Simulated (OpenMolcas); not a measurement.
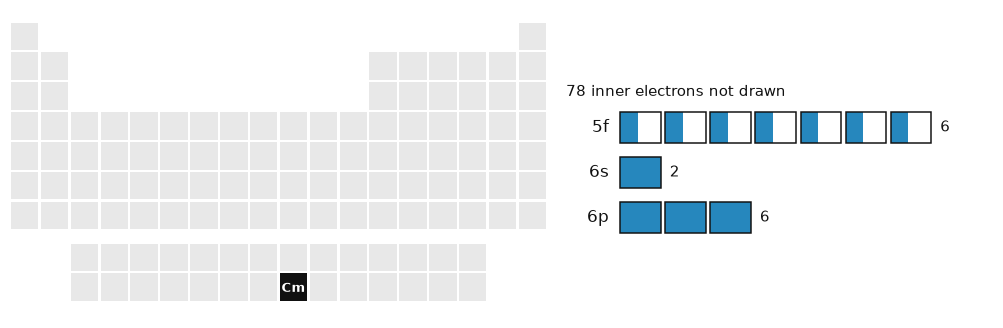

Figure 1. Left, the place of curium in the periodic table; right, the outer shells of the leading configuration of the lowest level: a box for each of the 2l + 1 orbitals, shaded by the share of the shell that is filled, with the electron count at the right.

# Cm⁴⁺: multiconfigurational calculation (part 1 of 2)

- system: Cm⁴⁺, among 6 point charges of −1 e at 2.29 Å, trigonal antiprism (D3d), axial distortion 1.05, whose field is part of the energies.
- method: state-averaged CASSCF, active space 6 electrons in the shell 5f, basis ANO-RCC-VDZP, DKH2 scalar Hamiltonian, spin-orbit coupling by RASSI with atomic mean-field integrals (OpenMolcas)

## Input
```
&GATEWAY
Coord
1

Cm 0.0 0.0 0.0
Basis=ANO-RCC-VDZP
Group=XYZ
NoMove
AngMom=0.0 0.0 0.0
AMFI
XField
3 Angstrom 0
0.000000 1.930773 1.231347 -1.000000
1.672099 -0.965387 1.231347 -1.000000
1.672099 0.965387 -1.231347 -1.000000
&SEWARD
&RASSCF
FileOrb=start.orb
Symmetry=1
Spin=7
nActEl=6 0 0
Inactive=21 22
Ras2=0 7
CIRoot=7 7 1
SDav=7
CIMx=300
Iter=120 100
PrWF=0.3
OrbListing=Nothing
MaxOrb=0
>>> COPY $Project.JobIph JOB001
&RASSCF
FileOrb=start.orb
Symmetry=1
Spin=5
nActEl=6 0 0
Inactive=21 22
Ras2=0 7
CIRoot=140 140 1
SDav=140
CIMx=300
Iter=120 100
PrWF=0.3
OrbListing=Nothing
MaxOrb=0
CIOnly
>>> COPY $Project.JobIph JOB002
&RASSCF
FileOrb=start.orb
Symmetry=1
Spin=3
nActEl=6 0 0
Inactive=21 22
Ras2=0 7
CIRoot=162 162 1
SDav=588
CIMx=300
Iter=120 100
PrWF=0.3
OrbListing=Nothing
MaxOrb=0
CIOnly
>>> COPY $Project.JobIph JOB003
&RASSCF
FileOrb=start.orb
Symmetry=1
Spin=1
nActEl=6 0 0
Inactive=21 22
Ras2=0 7
CIRoot=162 162 1
SDav=490
CIMx=300
Iter=120 100
PrWF=0.3
OrbListing=Nothing
MaxOrb=0
CIOnly
>>> COPY $Project.JobIph JOB004
&RASSI
NrOfJobIphs=3 7 89 74
1 2 3 4 5 6 7
1 2 3 4 5 6 7 8 9 10 11 12 13 14 15 16 17 18 19 20 21 22 23 24 25 26 27
28 29 30 31 32 33 34 35 36 37 38 39 40 41 42 43 44 45 46 47 48 49 50 51
52 53 54 55 56 57 58 59 60 61 62 63 64 65 66 67 68 69 70 71 72 73 74 75
76 77 78 79 80 81 82 83 84 85 86 87 88 89
1 2 3 4 5 6 7 8 9 10 11 12 13 14 15 16 17 18 19 20 21 22 23 24 25 26 27
28 29 30 31 32 33 34 35 36 37 38 39 40 41 42 43 44 45 46 47 48 49 50 51
52 53 54 55 56 57 58 59 60 61 62 63 64 65 66 67 68 69 70 71 72 73 74
IphNames
JOB001
JOB002
JOB003
EJob
SpinOrbit
DIPRint=1.0
SOCoupling=1000.0
Subsets=2
Property=9
'ANGMOM' 1 'ANGMOM' 2 'ANGMOM' 3 'MLTPL  1' 1 'MLTPL  1' 2 'MLTPL  1' 3
'AMFI' 1 'AMFI' 2 'AMFI' 3
SOProperty=3
'ANGMOM' 1 'ANGMOM' 2 'ANGMOM' 3
```

The file start.orb holds starting orbitals from an earlier step. A driver script formed the levels outside the program, from RASSI's spin-orbit matrix and the active-space energies, averaged over the components of each term or state.

Command:
```bash
OMP_NUM_THREADS=1 MOLCAS_MEM=2252 MOLCAS_PROJECT=a pymolcas a.inp > a.log  # once for each step of the input, in one work folder
```

## The program's output (extracts)
```
--- SEWARD ---
Basis set label: CM.ANO-RCC...8S7P5D3F1G.

      Electronic valence basis set:
      ------------------
      Associated Effective Charge  96.000000 au
      Associated Actual Charge     96.000000 au
      Nuclear Model: Point charge

      Shell  nPrim  nBasis  Cartesian Spherical Contaminant
         s      26       8        X
         p      23       7        X
         d      17       5                 X
         f      13       3                 X
         g       5       1                 X
                  Relativistic Douglas-Kroll-Hess integrals:
                    - DKH order of Hamiltonian: 2
                    - DKH order of Properties : 0
                  Atomic mean-field integrals
--- RASSCF ---
Wave function specifications:
      -----------------------------

      Number of closed shell electrons          86
      Number of electrons in active shells       6
      Max number of holes in RAS1 space          0
      Max nr of electrons in RAS3 space          0
      Number of inactive orbitals               43
      Number of active orbitals                  7
      Number of secondary orbitals              34
      Spin quantum number                      3.0
      State symmetry                             1
Orbital specifications:
      -----------------------

      Symmetry species                           1   2
                                                ag  au
      Frozen orbitals                            0   0
      Inactive orbitals                         21  22
      Active orbitals                            0   7
      RAS1 orbitals                              0   0
      RAS2 orbitals                              0   7
      RAS3 orbitals                              0   0
      Secondary orbitals                        21  13
      Deleted orbitals                           0   0
      Number of basis functions                 42  42
      Number of CSFs                             7
      Number of root(s) required                 7
      Iter CI   SX   CI       RASSCF       Energy    max ROT     max BLB   max BLB  Level Ln srch  Step   QN
          iter iter root      energy       change     param      element    value   shift minimum  type update
 Nr of preliminary CI iterations:   1
      Total energies have been shifted. Add               -31000.00 au
        1   1    7    0  -193.83427682    0.00E+00  -1.03E-01*  21  22 1  4.03E-01*  0.00   0.00    SX    NO
        2   1    7    0  -194.01132034   -1.77E-01*  6.13E-02   18  31 1  1.62E-01*  0.00   0.00    SX    NO
        3   1    7    0  -194.03474841   -2.34E-02*  4.05E-02   18  31 1 -8.95E-02*  0.00   0.00    SX    NO
        4   1    7    0  -194.04484458   -1.01E-02*  2.78E-02   18  31 1  6.15E-02*  0.00   0.00    SX    NO
        5   1    7    0  -194.04881891   -3.97E-03*  1.07E-02   18  31 1 -4.22E-02*  0.00   0.59    LS   YES
        6   1    6    0  -194.05267087   -3.85E-03* -8.64E-04   26  39 2  1.95E-03*  0.00   1.06    QN   YES
        7   1    5    0  -194.05268646   -1.56E-05*  2.67E-04   26  32 2 -1.43E-04*  0.00   0.97    QN   YES
        8   1    5    0  -194.05268658   -1.20E-07* -7.64E-05   26  32 2  5.80E-05   0.00   0.74    QN   YES
        9   1    3    0  -194.05268661   -2.34E-08* -6.01E-06   21  28 2 -6.71E-06   0.00   1.03    QN   YES
       10   1    3    0  -194.05268661   -1.35E-10  -2.01E-06   21  28 2 -1.64E-06   0.00   2.50    QN   YES
      Convergence after 10 iterations
       11   1    3    0  -194.05268661   -9.09E-11  -2.01E-06   23  32 2 -3.69E-07   0.00   2.50    QN   YES
      Natural orbitals and occupation numbers for root  1
      sym 2:   0.000000   1.000000   1.000000   1.000000   1.000000   1.000000   1.000000
      Natural orbitals and occupation numbers for root  2
      sym 2:   1.000000   1.000000   1.000000   1.000000   1.000000  -0.000000   1.000000
      Natural orbitals and occupation numbers for root  3
      sym 2:   1.000000  -0.000000   1.000000   1.000000   1.000000   1.000000   1.000000
::    RASSCF root number  1 Total energy: -31194.05530280
::    RASSCF root number  2 Total energy: -31194.05404557
::    RASSCF root number  3 Total energy: -31194.05404556
::    RASSCF root number  4 Total energy: -31194.05366840
::    RASSCF root number  5 Total energy: -31194.05108758
::    RASSCF root number  6 Total energy: -31194.05108758
::    RASSCF root number  7 Total energy: -31194.04956876
--- RASSCF ---
Wave function specifications:
      -----------------------------

      Number of closed shell electrons          86
      Number of electrons in active shells       6
      Max number of holes in RAS1 space          0
      Max nr of electrons in RAS3 space          0
      Number of inactive orbitals               43
      Number of active orbitals                  7
      Number of secondary orbitals              34
      Spin quantum number                      2.0
      State symmetry                             1
Orbital specifications:
      -----------------------

      Symmetry species                           1   2
                                                ag  au
      Frozen orbitals                            0   0
      Inactive orbitals                         21  22
      Active orbitals                            0   7
      RAS1 orbitals                              0   0
      RAS2 orbitals                              0   7
      RAS3 orbitals                              0   0
      Secondary orbitals                        21  13
      Deleted orbitals                           0   0
      Number of basis functions                 42  42
      Number of CSFs                           140
      Number of root(s) required               140
      Iter CI   SX   CI       RASSCF       Energy    max ROT     max BLB   max BLB  Level Ln srch  Step   QN
          iter iter root      energy       change     param      element    value   shift minimum  type update
 Nr of preliminary CI iterations:   1
        1   1    0    0-31193.87548380    0.00E+00   0.00E+00   26  39 2 -1.23E-02*  0.00   0.00    SX    NO
      Natural orbitals and occupation numbers for root  1
      sym 2:   0.745809   0.894911   0.931085   0.925707   0.803279   0.793344   0.905864
      Natural orbitals and occupation numbers for root  2
      sym 2:   0.772902   0.757710   0.888729   0.942323   0.944021   0.860418   0.833897
      Natural orbitals and occupation numbers for root  3
      sym 2:   0.956723   0.785673   0.842938   0.830818   0.842938   0.785674   0.955236
::    RASSCF root number  1 Total energy: -31193.96187504
::    RASSCF root number  2 Total energy: -31193.96187504
::    RASSCF root number  3 Total energy: -31193.96159268
::    RASSCF root number  4 Total energy: -31193.96077645
::    RASSCF root number  5 Total energy: -31193.96077645
::    RASSCF root number  6 Total energy: -31193.95242829
::    RASSCF root number  7 Total energy: -31193.95234713
::    RASSCF root number  8 Total energy: -31193.95234713
::    RASSCF root number  9 Total energy: -31193.95207437
::    RASSCF root number 10 Total energy: -31193.95207437
::    RASSCF root number 11 Total energy: -31193.95159146
::    RASSCF root number 12 Total energy: -31193.95116141
::    RASSCF root number 13 Total energy: -31193.95116141
::    RASSCF root number 14 Total energy: -31193.95049931
::    RASSCF root number 15 Total energy: -31193.95037312
::    RASSCF root number 16 Total energy: -31193.95037312
::    RASSCF root number 17 Total energy: -31193.94838166
::    RASSCF root number 18 Total energy: -31193.94838166
::    RASSCF root number 19 Total energy: -31193.94828981
::    RASSCF root number 20 Total energy: -31193.94824335
::    RASSCF root number 21 Total energy: -31193.94824335
::    RASSCF root number 22 Total energy: -31193.94816492
::    RASSCF root number 23 Total energy: -31193.94579208
::    RASSCF root number 24 Total energy: -31193.94571615
::    RASSCF root number 25 Total energy: -31193.94571615
::    RASSCF root number 26 Total energy: -31193.94552145
::    RASSCF root number 27 Total energy: -31193.94509796
::    RASSCF root number 28 Total energy: -31193.94509796
::    RASSCF root number 29 Total energy: -31193.94382097
::    RASSCF root number 30 Total energy: -31193.94382097
--- RASSCF ---
Wave function specifications:
      -----------------------------

      Number of closed shell electrons          86
      Number of electrons in active shells       6
      Max number of holes in RAS1 space          0
      Max nr of electrons in RAS3 space          0
      Number of inactive orbitals               43
      Number of active orbitals                  7
      Number of secondary orbitals              34
      Spin quantum number                      1.0
      State symmetry                             1
Orbital specifications:
      -----------------------

      Symmetry species                           1   2
                                                ag  au
      Frozen orbitals                            0   0
      Inactive orbitals                         21  22
      Active orbitals                            0   7
      RAS1 orbitals                              0   0
      RAS2 orbitals                              0   7
      RAS3 orbitals                              0   0
      Secondary orbitals                        21  13
      Deleted orbitals                           0   0
      Number of basis functions                 42  42
      Number of CSFs                           588
      Number of root(s) required               162
      Iter CI   SX   CI       RASSCF       Energy    max ROT     max BLB   max BLB  Level Ln srch  Step   QN
          iter iter root      energy       change     param      element    value   shift minimum  type update
 Nr of preliminary CI iterations:   1
        1   1    0    0-31193.86610053    0.00E+00   0.00E+00   26  39 2 -1.44E-02*  0.00   0.00    SX    NO
      Natural orbitals and occupation numbers for root  1
      sym 2:   0.852530   0.821087   0.910627   0.783328   0.910627   0.821087   0.900713
      Natural orbitals and occupation numbers for root  2
      sym 2:   0.783765   0.851743   0.917364   0.822552   0.906827   0.821660   0.896089
      Natural orbitals and occupation numbers for root  3
      sym 2:   0.784218   0.852051   0.906880   0.819057   0.917311   0.824373   0.896111
::    RASSCF root number  1 Total energy: -31193.88499624
::    RASSCF root number  2 Total energy: -31193.88495594
::    RASSCF root number  3 Total energy: -31193.88495594
::    RASSCF root number  4 Total energy: -31193.88432331
::    RASSCF root number  5 Total energy: -31193.88430471
::    RASSCF root number  6 Total energy: -31193.88430471
::    RASSCF root number  7 Total energy: -31193.88426458
::    RASSCF root number  8 Total energy: -31193.88426458
::    RASSCF root number  9 Total energy: -31193.88424146
::    RASSCF root number 10 Total energy: -31193.88387118
::    RASSCF root number 11 Total energy: -31193.88381692
::    RASSCF root number 12 Total energy: -31193.88381692
::    RASSCF root number 13 Total energy: -31193.88368306
::    RASSCF root number 14 Total energy: -31193.88368306
::    RASSCF root number 15 Total energy: -31193.88352386
::    RASSCF root number 16 Total energy: -31193.88334813
::    RASSCF root number 17 Total energy: -31193.88313910
::    RASSCF root number 18 Total energy: -31193.88313910
::    RASSCF root number 19 Total energy: -31193.88304351
::    RASSCF root number 20 Total energy: -31193.88304351
::    RASSCF root number 21 Total energy: -31193.88303915
::    RASSCF root number 22 Total energy: -31193.88295096
::    RASSCF root number 23 Total energy: -31193.88275482
::    RASSCF root number 24 Total energy: -31193.88275482
::    RASSCF root number 25 Total energy: -31193.88170268
::    RASSCF root number 26 Total energy: -31193.88170268
::    RASSCF root number 27 Total energy: -31193.88034940
::    RASSCF root number 28 Total energy: -31193.88022222
::    RASSCF root number 29 Total energy: -31193.88022222
::    RASSCF root number 30 Total energy: -31193.88001681
--- RASSCF ---
Wave function specifications:
      -----------------------------

      Number of closed shell electrons          86
      Number of electrons in active shells       6
      Max number of holes in RAS1 space          0
      Max nr of electrons in RAS3 space          0
      Number of inactive orbitals               43
      Number of active orbitals                  7
      Number of secondary orbitals              34
      Spin quantum number                      0.0
      State symmetry                             1
Orbital specifications:
      -----------------------

      Symmetry species                           1   2
                                                ag  au
      Frozen orbitals                            0   0
      Inactive orbitals                         21  22
      Active orbitals                            0   7
      RAS1 orbitals                              0   0
      RAS2 orbitals                              0   7
      RAS3 orbitals                              0   0
      Secondary orbitals                        21  13
      Deleted orbitals                           0   0
      Number of basis functions                 42  42
      Number of CSFs                           490
      Number of root(s) required               162
      Iter CI   SX   CI       RASSCF       Energy    max ROT     max BLB   max BLB  Level Ln srch  Step   QN
          iter iter root      energy       change     param      element    value   shift minimum  type update
 Nr of preliminary CI iterations:   1
        1   1    0    0-31193.82378354    0.00E+00   0.00E+00   26  39 2 -1.70E-02*  0.00   0.00    SX    NO
      Natural orbitals and occupation numbers for root  1
      sym 2:   0.421478   0.727818   1.049402   0.968041   1.049395   0.727670   1.056196
      Natural orbitals and occupation numbers for root  2
      sym 2:   0.270412   0.831879   1.045594   0.978851   1.021085   0.785222   1.066957
      Natural orbitals and occupation numbers for root  3
      sym 2:   0.315493   0.636788   1.027418   0.980492   1.039186   0.931686   1.068938
::    RASSCF root number  1 Total energy: -31193.85166576
::    RASSCF root number  2 Total energy: -31193.85165537
::    RASSCF root number  3 Total energy: -31193.85165536
::    RASSCF root number  4 Total energy: -31193.85165336
::    RASSCF root number  5 Total energy: -31193.85164878
::    RASSCF root number  6 Total energy: -31193.85164878
::    RASSCF root number  7 Total energy: -31193.85082158
::    RASSCF root number  8 Total energy: -31193.85029280
::    RASSCF root number  9 Total energy: -31193.85027549
::    RASSCF root number 10 Total energy: -31193.85027549
::    RASSCF root number 11 Total energy: -31193.85019745
::    RASSCF root number 12 Total energy: -31193.85019744
::    RASSCF root number 13 Total energy: -31193.85015569
::    RASSCF root number 14 Total energy: -31193.84971841
::    RASSCF root number 15 Total energy: -31193.84971522
::    RASSCF root number 16 Total energy: -31193.84971521
::    RASSCF root number 17 Total energy: -31193.84964129
::    RASSCF root number 18 Total energy: -31193.84964129
::    RASSCF root number 19 Total energy: -31193.84934907
::    RASSCF root number 20 Total energy: -31193.84931146
::    RASSCF root number 21 Total energy: -31193.84875701
::    RASSCF root number 22 Total energy: -31193.84875701
::    RASSCF root number 23 Total energy: -31193.84820697
::    RASSCF root number 24 Total energy: -31193.84820697
::    RASSCF root number 25 Total energy: -31193.84798388
::    RASSCF root number 26 Total energy: -31193.84798379
::    RASSCF root number 27 Total energy: -31193.84545254
::    RASSCF root number 28 Total energy: -31193.84535754
::    RASSCF root number 29 Total energy: -31193.84535754
::    RASSCF root number 30 Total energy: -31193.84512886
```

(Continued in part 2.) Outcome of the run: converged.

Cost: the OpenMolcas run behind this took 1.9 min on one thread of Arm Neoverse V1. The host was shared, so the time is rough.
